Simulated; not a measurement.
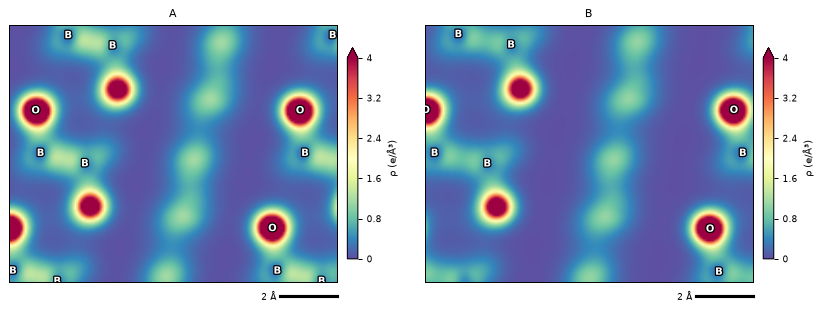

B2O. The valence pseudo-density of two cells that differ in size and shape, on the (111) plane of each (indices in the axes of the calculation cell), at one length scale and on one colour scale; one has 8.0 and the other 9.4 Å³ an atom.

Level of theory: DFT PBE+D3(BJ), scalar-relativistic, plane waves, PAW.

The larger cell:

```
B O
1.0
     2.47750    0.00000    0.00000
    -1.23875    2.14557    0.00000
     0.00000    0.00000   10.62598
B O
4 2
Direct
  0.00000 0.00000 0.40990
  0.00000 0.00000 0.59010
  0.66667 0.33333 0.02935
  0.33333 0.66667 0.97065
  0.66667 0.33333 0.35258
  0.33333 0.66667 0.64742
```

The smaller cell: a = 2.472 Å, b = 2.472 Å, c = 9.029 Å, α = 90.00°, β = 90.00°, γ = 120.00°.

Question: Which panel shows the smaller cell, and what does the compression change?

Answer: Panel A is the smaller cell, by 15 % in volume. From the larger cell to the smaller, the shortest B–O contact goes from 1.55 to 1.52 Å, and the density at its midpoint from 1.4 to 1.5 e/Å³; the pressure goes from 1.7 to 25 GPa.

Cost: of two timed runs behind this (PBE+D3(BJ) single point; inputs of 6 atoms), the shorter took 12 s of wall time and the longer 14 s, on 2 threads of Arm Neoverse V1. The hosts were shared with other jobs. The program was a development build.
